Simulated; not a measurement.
## Collinear magnetic orders of GdRh2

Does GdRh2 prefer parallel or opposed moments?

Method: PBEsol with U = 6 eV on Gd f; plane-wave spin-polarised DFT, collinear, default PAW files, self-consistent single point.

In doubt: warnings of the run leave room for a lower electronic state (steps 3, 4), so energies may not be the lowest and differences between runs may mislead.

**1. The starting structure**

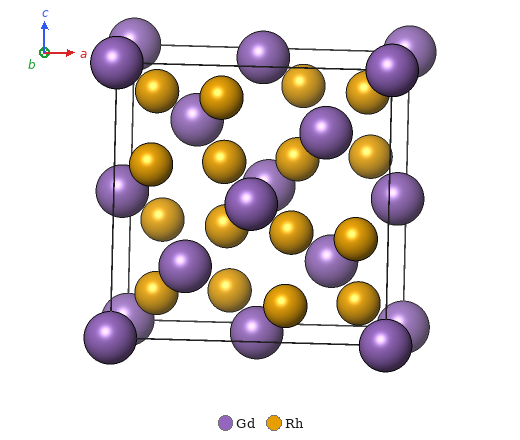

Start, viewed slightly off an axis; gadolinium purple, rhodium orange. This picture shows the conventional cell, with its axes. Some periodic images of atoms are drawn too.

Coordinates:

```cif
data_structure
_symmetry_space_group_name_H-M 'P 1'
_symmetry_Int_Tables_number 1
_cell_length_a 5.3255
_cell_length_b 5.3255
_cell_length_c 5.3255
_cell_angle_alpha 60.000
_cell_angle_beta 60.000
_cell_angle_gamma 60.000
_cell_volume 106.80
loop_
_atom_site_label
_atom_site_type_symbol
_atom_site_fract_x
_atom_site_fract_y
_atom_site_fract_z
_atom_site_occupancy
Gd1 Gd 0.75000 0.75000 0.75000 1
Gd2 Gd 0.50000 0.50000 0.50000 1
Rh3 Rh 0.12500 0.12500 0.62500 1
Rh4 Rh 0.12500 0.62500 0.12500 1
Rh5 Rh 0.12500 0.12500 0.12500 1
Rh6 Rh 0.62500 0.12500 0.12500 1
```

**2. Order 1, typed as ferro ++**

The first start has every moment pointing the same way.

input.yaml

```yaml
crystal:
  lattice:
    - [0.0, 3.7656692826, 3.7656692826]
    - [3.7656692826, 0.0, 3.7656692826]
    - [3.7656692826, 3.7656692826, 0.0]
  atoms:
    - { symbol: Gd, position: [0.75, 0.75, 0.75], spin: 7.0 }
    - { symbol: Gd, position: [0.5, 0.5, 0.5], spin: 7.0 }
    - { symbol: Rh, position: [0.125, 0.125, 0.625] }
    - { symbol: Rh, position: [0.125, 0.625, 0.125] }
    - { symbol: Rh, position: [0.125, 0.125, 0.125] }
    - { symbol: Rh, position: [0.625, 0.125, 0.125] }
magnetization:
  spin_polarized: true
kpoints:
  mp_grid: { grid: [8, 8, 8] }
hamiltonian:
  xc: pbesol
  hubbard:
    sites: [{ species: Gd, l: f, u_eff: 6.0 }]
    projectors: ortho-atomic
scf:
  occupations: { method: fermi_dirac, width: 0.15 }
checkpoint:
  write: ground.run
  compress: false
  write_wavefunctions: false
  write_every: 100000
```

Started as:

```
> dft run input.yaml --threads 4 --pin off --max-ram 15360MiB --backend cpu --events-out ev --progress --plain --runs-dir out
```

Numbers of over 12 decimals in the logs are rounded to 6 here.

The log of the run:

```text
band count auto-derived: 72 (N_el = 104.0; filled up to band 52; 71 by the electrons, moments and atoms)
Engine: dft, aarch64-unknown-linux-gnu
Pseudopotentials: kind: paw
Pseudopotential: Gd, paw, valence charge 18, recommended cutoff 420 eV (normal), Gd.paw
Pseudopotential: Rh, paw, valence charge 17, recommended cutoff 420 eV (normal), Rh.paw
Functional definition: PBEsol
  exchange = pbesol_x
  correlation = pbesol_c
Crystal: 6 atoms, lattice volume = 106.796 Å³
Basis set: ecut = 420 eV, 2085 PW (Γ)
Bands: 72, of which v1, the nominal top of the filled ones, is band 52 counted from 1 (51 counted from 0)
Symmetry: 48 space group operations
Space group: Fd-3m (ITA 227), of the structure as read, at distance tolerance 4.7e-5 Å
Magnetic group: BNS 227.128 (UNI 1630), of the structure as read, at distance tolerance 4.7e-5 Å
k-points: 29 of 512
Non-local potential: Gd, projectors of the file, l = 0: 3, l = 1: 2, l = 2: 2, l = 3: 3
Non-local potential: Rh, projectors of the file, l = 0: 3, l = 1: 2, l = 2: 2, l = 3: 1
PAW form: soft (Blöchl's): semilocal exchange-correlation on the pseudo side does not see the compensation charge
PAW frozen core: Gd, regenerated for the run's functional, and the local potential with it (the file was generated under x = pbe(κ = 0.804, μ = 0.219515), c = pbe(β = 0.066725))
PAW frozen core: Rh, regenerated for the run's functional, and the local potential with it (the file was generated under x = pbe(κ = 0.804, μ = 0.219515), c = pbe(β = 0.066725))
PAW one-centre angular grid: Gd, 590 points (default); XC on 64 Gauss nodes
PAW one-centre angular grid: Rh, 590 points (default); XC on 64 Gauss nodes
Initial density: superposition of atomic densities (chi_scale 0.1, normalization cell, long waves kept (reshape's long-wave potential 0.00 eV rms))
Starting moments: Σ|m| = 14 μB on 2 of 6 sites
Initial wavefunctions: pseudopotential atomic-orbital guess
Functional: x = pbesol(κ = 0.804, μ = 0.123457), c = pbesol(β = 0.046)
SCF iter   1: F=—  HF=-43830.220519 eV  |F-HF|=—  |Δ(HF+E_count)|=         —  Δρ=1.42e-1 (↑1.42e-1 ↓1.34e-1)  dr2=1.54e2  dr2_m=3.06e-1  M=14.180 μB ∫|m|=14.761 μB  β_m=0.30  ethr=3.10e-3  ⟨swp⟩=5.5  Hψ=13178  notcnv=0
Mixer restart at iter 1: flushing history
preconditioner: auto → Kerker (q_TF=auto, 2.716 Å⁻¹)  [metal: Δε(μ)=0.022 eV  Ē_g=9.811 eV  σ=0.150 eV  W_gap=0.04  n_scr=26 (ndim 8)  ℏωp=29.6 eV  f_vac=0.000  D(μ)=8.16/eV (n_scr^D=88)]
spin=Collinear: Kerker preconditioning applied to the charge; magnetization (m = ρ↑ − ρ↓) channel mixes plain (no charge-response kernel on spin).
SCF iter   2: F=—  HF=-43813.615119 eV  |F-HF|=—  |Δ(HF+E_count)|=    1.66e1  Δρ=4.10e-2 (↑3.24e-2 ↓4.10e-2)  dr2=5.46e0  dr2_m=3.33e-1  M=14.174 μB ∫|m|=14.658 μB  β_m=0.33  ethr=3.10e-3  ⟨swp⟩=4.4  Hψ=9421  notcnv=0
SCF iter   3: F=—  HF=-43813.579996 eV  |F-HF|=—  |Δ(HF+E_count)|=   3.51e-2  Δρ=2.70e-2 (↑1.41e-2 ↓2.70e-2)  dr2=4.99e-1  dr2_m=2.53e-1  M=14.147 μB ∫|m|=14.697 μB  β_m=0.66  ethr=3.10e-3  ⟨swp⟩=2.7  Hψ=7627  notcnv=0  defer=22
SCF iter   4: F=—  HF=-43814.804549 eV  |F-HF|=—  |Δ(HF+E_count)|=    1.22e0  Δρ=1.11e-2 (↑5.71e-3 ↓1.11e-2)  dr2=4.26e-1  dr2_m=1.04e-2  M=14.101 μB ∫|m|=14.814 μB  β_m=0.67  ethr=4.80e-4  ⟨swp⟩=2.5  Hψ=7807  notcnv=0  defer=18
SCF iter   5: F=—  HF=-43814.824374 eV  |F-HF|=—  |Δ(HF+E_count)|=   1.98e-2  Δρ=2.55e-3 (↑2.41e-3 ↓2.55e-3)  dr2=6.33e-2  dr2_m=4.20e-4  M=14.087 μB ∫|m|=14.900 μB  β_m=0.83  ethr=4.10e-4  ⟨swp⟩=2.5  Hψ=6903  notcnv=0  defer=23
SCF iter   6: F=—  HF=-43814.810047 eV  |F-HF|=—  |Δ(HF+E_count)|=   1.43e-2  Δρ=8.55e-4 (↑7.95e-4 ↓8.55e-4)  dr2=4.77e-3  dr2_m=1.51e-4  M=14.084 μB ∫|m|=14.960 μB  β_m=0.86  ethr=6.08e-5  ⟨swp⟩=2.3  Hψ=6995  notcnv=0  defer=23
SCF iter   7: F=—  HF=-43814.809391 eV  |F-HF|=—  |Δ(HF+E_count)|=   6.57e-4  Δρ=3.88e-4 (↑2.99e-4 ↓3.88e-4)  dr2=7.43e-4  dr2_m=3.32e-5  M=14.080 μB ∫|m|=14.984 μB  β_m=0.93  ethr=4.59e-6  ⟨swp⟩=2.0  Hψ=5588  notcnv=0  defer=23
SCF iter   8: F=—  HF=-43814.809305 eV  |F-HF|=—  |Δ(HF+E_count)|=   8.60e-5  Δρ=1.52e-4 (↑8.19e-5 ↓1.52e-4)  dr2=1.16e-4  dr2_m=3.30e-6  M=14.077 μB ∫|m|=15.000 μB  β_m=0.97  ethr=7.15e-7  ⟨swp⟩=2.1  Hψ=6308  notcnv=0  defer=23
SCF iter   9: F=—  HF=-43814.809294 eV  |F-HF|=—  |Δ(HF+E_count)|=   1.02e-5  Δρ=4.08e-5 (↑4.08e-5 ↓3.04e-5)  dr2=3.67e-6  dr2_m=5.65e-7  M=14.076 μB ∫|m|=15.005 μB  β_m=0.98  ethr=1.12e-7  ⟨swp⟩=1.8  Hψ=5095  notcnv=0  defer=23
SCF iter  10: F=—  HF=-43814.809295 eV  |F-HF|=—  |Δ(HF+E_count)|=   4.10e-7  Δρ=2.11e-5 (↑1.12e-5 ↓2.11e-5)  dr2=1.14e-6  dr2_m=4.95e-8  M=14.076 μB ∫|m|=15.007 μB  β_m=0.99  ethr=3.53e-9  ⟨swp⟩=2.1  Hψ=7236  notcnv=0  defer=23
SCF iter  11: F=—  HF=-43814.809295 eV  |F-HF|=—  |Δ(HF+E_count)|=   4.68e-8  Δρ=4.72e-6 (↑1.95e-6 ↓4.72e-6)  dr2=4.22e-8  dr2_m=4.47e-9  M=14.075 μB ∫|m|=15.008 μB  β_m=0.99  ethr=1.10e-9  ⟨swp⟩=2.1  Hψ=6121  notcnv=0  defer=23
SCF iter  12: F=-43814.809295 eV  HF=-43814.809295 eV  |F-HF|=1.32e-8  |Δ(HF+E_count)|=   3.57e-9  Δρ=1.93e-6 (↑1.93e-6 ↓1.01e-6)  dr2=1.20e-8  dr2_m=3.33e-10  M=14.075 μB ∫|m|=15.008 μB  ethr=4.06e-11  ⟨swp⟩=1.9  Hψ=12234  notcnv=0
SCF 1 converged in 12 iterations: F = -43814.809295 eV  dr2 = 1.20e-8
  greatest PAW one-centre occupation: 1.000 electrons in one spin orbital (limit 2), on the Rh atom at site 5 (counted from 0), in its partial waves of l = 0
SCF converged after 12 iterations
Magnetization: 14.0754 μB (59.0377 up, 44.9623 down)
Absolute magnetization: 15.0080 μB (∫|ρ↑−ρ↓|, with the PAW one-centre terms)
Spin contamination: 0.3521 ħ² per cell (⟨S²⟩ above its minimum at these occupations)
Per-site moments (μB) at R_I (Å): [(7.114397, 1.287960), (7.114397, 1.287960), (-0.114937, 1.098376), (-0.114937, 1.098376), (-0.114937, 1.098376), (-0.114937, 1.098376)]
Free energy (F): -43814.809295 eV
Harris-Foulkes:  -43814.809295 eV  (|F-HF|=1.32e-8)
Internal energy: -43814.488746 eV  (E = F + TS)
E sigma→0 (E₀):  -43814.649020 eV
Entropy (-TS):   -0.320549 eV (-53.425 meV/atom)
Fermi energy:    18.962050 eV
--- Per-component energies (eV) ---
  E_band       = -401.437058
  E_kinetic    = 3109.735630
  E_local      = -10558.039637  (includes V_loc(G=0)·N_el)
  E_nonlocal   = 2004.901665
  E_hartree    = 4001.600359
  E_xc         = -1350.106717
  E_vxc        = -1622.322605  (∫ρ·V_xc dr)
  E_hubbard    = 0.255486  (on-site DFT+U / exact-exchange correction)
  E_vhub       = -41.662270  (the Hubbard potential's part of the band-sum identity)
  E_paw        = -26787.279722  (= ΣΔE_a)
  E_vpaw       = -1297.259679  (= ΣTr[D̂ρ^β])
  E_aug_tail   = 0.003251  (compensation charges beyond the density's cutoff)
  E_ewald      = -14237.986201
  E_core_change = 2.427140  (= ΣΔE_core)
  E_smearing   = -0.320549  (= −TS)
  E_closure    = 0.000000  (closes the sum)
  Σ components = -43814.809295   (vs F -43814.809295, Δ=0.00e0)
Occupation matrices written to <dir>
```

It took 12 s on 4 threads of Arm Neoverse V1, shared host; peak memory 0.81 GiB; 44 s of CPU time.

Reading the cycles: dr2 is the Hartree energy of the density residual (eV), the measure of convergence; HF is the Harris–Foulkes estimate of the energy, which meets the free energy F at convergence.

Site moment by atom:

```
atom  site moment (μB)
 Gd1              7.11
 Gd2              7.11
 Rh3             -0.11
 Rh4             -0.11
 Rh5             -0.11
 Rh6             -0.11
```

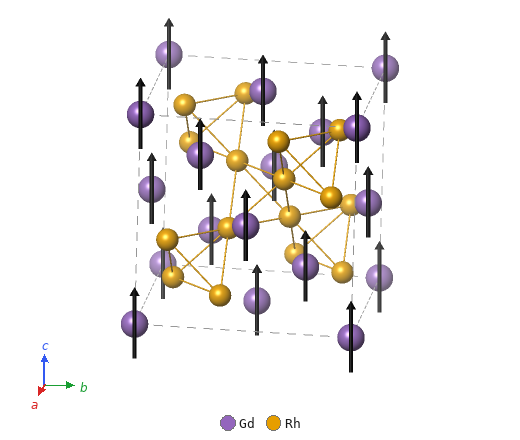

Site moment as arrows, the longest 7.11 μB. Up and down stand for the sign. Arrows give size and sign along the axis of quantisation, drawn up and down the page. Some periodic images of atoms are drawn too.

The run ends ferromagnetic, with moments up to 7.11 μB.

**3. Start 2: antiferro +−**

Now an order with opposed moments, at the same cutoff and smearing.

Edit input.yaml of step 2 so:

```diff
@@ -7,3 +7,3 @@
     - { symbol: Gd, position: [0.75, 0.75, 0.75], spin: 7.0 }
-    - { symbol: Gd, position: [0.5, 0.5, 0.5], spin: 7.0 }
+    - { symbol: Gd, position: [0.5, 0.5, 0.5], spin: -7.0 }
     - { symbol: Rh, position: [0.125, 0.125, 0.625] }
@@ -28 +28,6 @@
   write_every: 100000
+output:
+  write_density: true
+  write_potential: true
+  elf: true
+  volumetric_format: npy
```

The log of the run:

```text
[...]
Crystal: 6 atoms, lattice volume = 106.796 Å³
Basis set: ecut = 420 eV, 2085 PW (Γ)
Bands: 72, of which v1, the nominal top of the filled ones, is band 52 counted from 1 (51 counted from 0)
Symmetry: 24 space group operations
[...]
k-points: 29 of 512 (time reversal used)
[...]
Starting moments: Σ|m| = 14 μB on 2 of 6 sites
Starting magnetic order: antiferromagnet; an inversion exchanges its spin sublattices: spin-degenerate at every k-point
[...]
SCF iter   1: F=—  HF=-43830.225547 eV  |F-HF|=—  |Δ(HF+E_count)|=         —  Δρ=1.39e-1 (↑1.39e-1 ↓1.39e-1)  dr2=1.55e2  dr2_m=2.86e-1  M=-0.000 μB ∫|m|=14.400 μB  β_m=0.30  ethr=3.10e-3  ⟨swp⟩=5.4  Hψ=13733  notcnv=0
[...]
SCF iter  12: F=-43814.784654 eV  HF=-43814.784654 eV  |F-HF|=1.97e-8  |Δ(HF+E_count)|=   5.59e-9  Δρ=1.98e-6 (↑1.98e-6 ↓1.30e-6)  dr2=1.12e-8  dr2_m=4.29e-10  M=0.000 μB ∫|m|=14.400 μB  ethr=6.61e-11  ⟨swp⟩=7.0  Hψ=13748  notcnv=0
SCF 1 converged in 12 iterations: F = -43814.784654 eV  dr2 = 1.12e-8
[...]
WARN: an SCF from ferromagnetic starting moments (-7.00, -7.00, 0.00, 0.00, 0.00, 0.00 Bohr magnetons, atom by atom) was not made, by what the run has read of turns of its moments that order reads lower: the deck asks for what bars it, or types moments that do (magnetization.spin_polarized, in the input reference, names some of the keys), or the run goes by scf.lower_state_search: light, the default, which as a rule tries one only behind a close that has lost an order of both signs, or on which an open d or half-filled 4f shell of a PAW file has lost a moment that was set nearer to Hund's than to what is left; [rest of the remark cut]
SCF converged after 12 iterations
Magnetization: 0.0000 μB (52.0000 up, 52.0000 down)
Absolute magnetization: 14.4029 μB (∫|ρ↑−ρ↓|, with the PAW one-centre terms)
[...]
Per-site moments (μB) at R_I (Å): [(7.077111, 1.287960), (-7.077108, 1.287960), (-8.479867803747388e-8, 1.098376), (-8.479867836228662e-8, 1.098376), (-8.479867812306367e-8, 1.098376), (-8.479867810227063e-8, 1.098376)]
Free energy (F): -43814.784654 eV
[...]
Internal energy: -43814.464395 eV  (E = F + TS)
E sigma→0 (E₀):  -43814.624524 eV
Entropy (-TS):   -0.320260 eV (-53.377 meV/atom)
Fermi energy:    18.964565 eV
[...]
--- Band table (eV; the first three rows and the last of 58) ---
  k-point 0 ↑: bands = [... 48 lower, 18.2195, 18.4045, 18.4045, 19.5623, 19.5623, 19.5623, 20.3509, 20.3509, ... 16 higher]
  k-point 1 ↑: bands = [... 48 lower, 18.2159, 18.7350, 18.7350, 19.3173, 19.4543, 19.4543, 20.2233, 20.3508, ... 16 higher]
  k-point 2 ↑: bands = [... 48 lower, 18.2135, 18.4696, 18.6481, 18.6481, 19.7930, 19.8913, 19.8913, 20.3507, ... 16 higher]
  k-point 28 ↓: bands = [... 48 lower, 17.6290, 17.8139, 17.8526, 18.8305, 18.8348, 19.8290, 19.8877, 21.2189, ... 16 higher]
Occupation matrices written to <dir>
```

Elapsed: 22 s, on 4 threads; peak memory 0.74 GiB; 83 s of CPU time.

Site moment by atom:

```
atom  site moment (μB)
 Gd1              7.08
 Gd2             -7.08
 Rh3              0.00
 Rh4              0.00
 Rh5              0.00
 Rh6              0.00
```

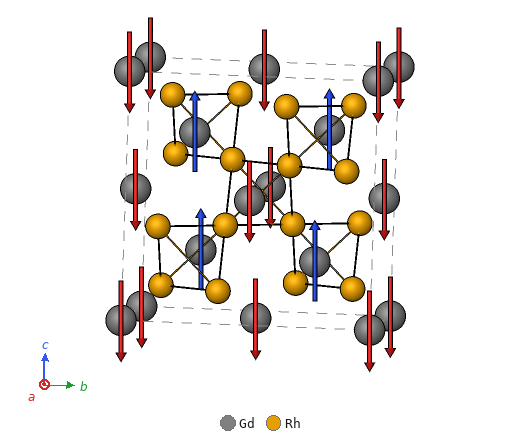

Site moment as arrows, the longest 7.08 μB. Up and down stand for the sign. Arrows give size and sign along the axis of quantisation, drawn up and down the page. The two directions have two colours. Some periodic images of atoms are drawn too.

The run ends antiferromagnetic, with moments up to 7.08 μB, 4.11 meV an atom above the first run in free energy.

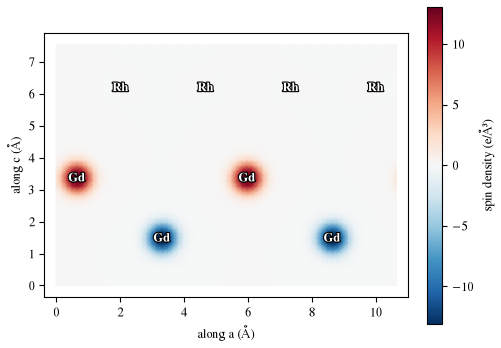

Spin density in the ac plane of a cell with a along [110], b along [-110] and c along [001] of the cube at fractional y = 0.000, with atoms of Gd and Rh within 0.2 Å of it. The map starts off the cell's origin, so that atoms lie inside it.

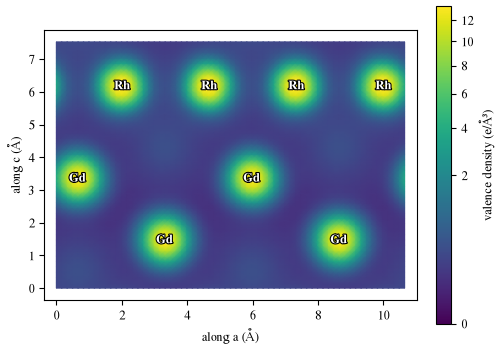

Valence density in the ac plane of a cell with a along [110], b along [-110] and c along [001] of the cube at fractional y = 0.000, with atoms of Gd and Rh within 0.2 Å of it. It is the smooth field of the valence electrons, not physical close to the nuclei. The map starts off the cell's origin, so that atoms lie inside it. The colour scale is stretched toward low values.

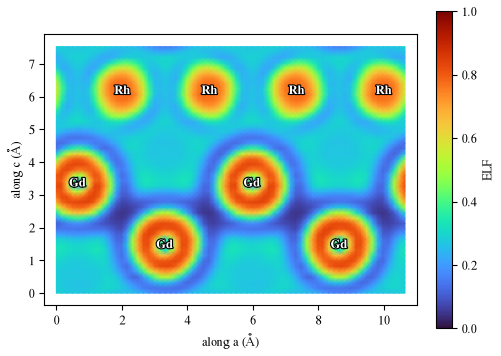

ELF in the ac plane of a cell with a along [110], b along [-110] and c along [001] of the cube at fractional y = 0.000, with atoms of Gd and Rh within 0.2 Å of it. It is the smooth field of the valence electrons, not physical close to the nuclei. The map starts off the cell's origin, so that atoms lie inside it.

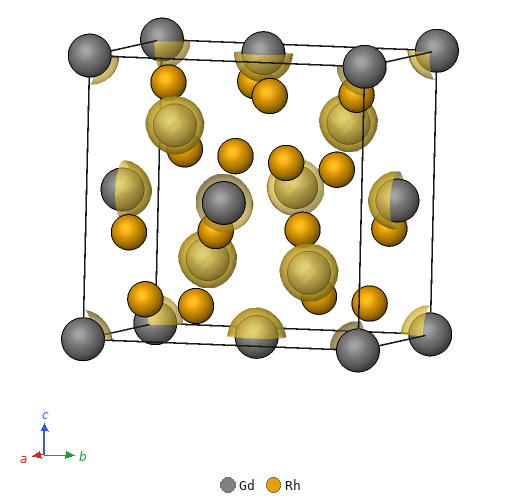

Surface of ELF = 0.77.

**4. Run 3 (antiferro q=(0,0,1/2) +−+−)**

Wavevectors q are in fractions of the reciprocal vectors of the first cell as typed.

This order needs a doubled cell of 12 atoms.

input.yaml, the sections that differ from step 3:

```yaml
crystal:
  lattice:
    - [0.0, 3.7656692826, 3.7656692826]
    - [3.7656692826, 0.0, 3.7656692826]
    - [7.5313385652, 7.5313385652, 0.0]
  atoms:
    - { symbol: Gd, position: [0.75, 0.75, 0.375], spin: 7.0 }
    - { symbol: Gd, position: [0.75, 0.75, 0.875], spin: -7.0 }
    - { symbol: Gd, position: [0.5, 0.5, 0.25], spin: 7.0 }
    - { symbol: Gd, position: [0.5, 0.5, 0.75], spin: -7.0 }
    - { symbol: Rh, position: [0.125, 0.125, 0.3125] }
    - { symbol: Rh, position: [0.125, 0.125, 0.8125] }
    - { symbol: Rh, position: [0.125, 0.625, 0.0625] }
    - { symbol: Rh, position: [0.125, 0.625, 0.5625] }
    - { symbol: Rh, position: [0.125, 0.125, 0.0625] }
    - { symbol: Rh, position: [0.125, 0.125, 0.5625] }
    - { symbol: Rh, position: [0.625, 0.125, 0.0625] }
    - { symbol: Rh, position: [0.625, 0.125, 0.5625] }
kpoints:
  mp_grid: { grid: [8, 8, 4] }
# magnetization, hamiltonian, scf, checkpoint: as in step 3
# output: removed
```

The log of the run:

```text
[...]
Crystal: 12 atoms, lattice volume = 213.593 Å³
Basis set: ecut = 420 eV, 4145 PW (Γ)
Bands: 144, of which v1, the nominal top of the filled ones, is band 104 counted from 1 (103 counted from 0)
Symmetry: 12 space group operations
[...]
k-points: 35 of 256
[...]
Free energy (F): -87629.579059 eV
[...]
Internal energy: -87628.937646 eV  (E = F + TS)
E sigma→0 (E₀):  -87629.258353 eV
Entropy (-TS):   -0.641413 eV (-53.451 meV/atom)
Fermi energy:    18.967203 eV
[...]
Occupation matrices written to <dir>
[key lines of the parts left out:]
SCF converged after 17 iterations (9 of them in the search for the orbital order of the open f shells)
Magnetization: -0.0000 μB (104.0000 up, 104.0000 down)
```

Elapsed: 2.3 min, on 4 threads; peak memory 2.2 GiB; 9.2 min of CPU time.

Site moment by atom:

```
atom  site moment (μB)
 Gd1              7.08
 Gd2             -7.08
 Gd3              7.08
 Gd4             -7.08
 Rh5             -0.05
 Rh6              0.05
 Rh7              0.00
 Rh8              0.00
 Rh9              0.00
Rh10              0.00
Rh11              0.00
Rh12              0.00
```

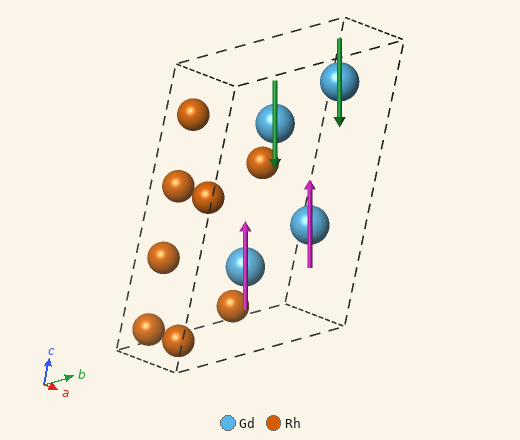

Site moment as arrows, the longest 7.08 μB. Up and down stand for the sign. Arrows give size and sign along the axis of quantisation, drawn up and down the page. The two directions have two colours.

The run ends antiferromagnetic, with moments up to 7.08 μB, 3.29 meV an atom above the first run in free energy.

[end of part 1 of 2]

[Logs and program files are shortened in this print: banners, set-up blocks, solver, clock and traceback lines can be left out without a mark of their own.]

[Logs are printed without paths, hosts, clocks, repeated set-up lines and the standing remarks that a program may print on its own settings, such as how far it seeks lower states.]

[Hosts, paths, dates, database ids (printed as entryN), source tags and the programs' standing remarks are cut or masked in the printed files.]

[Where a cell is said to come from a database of computed structures, the database is the Materials Project.]
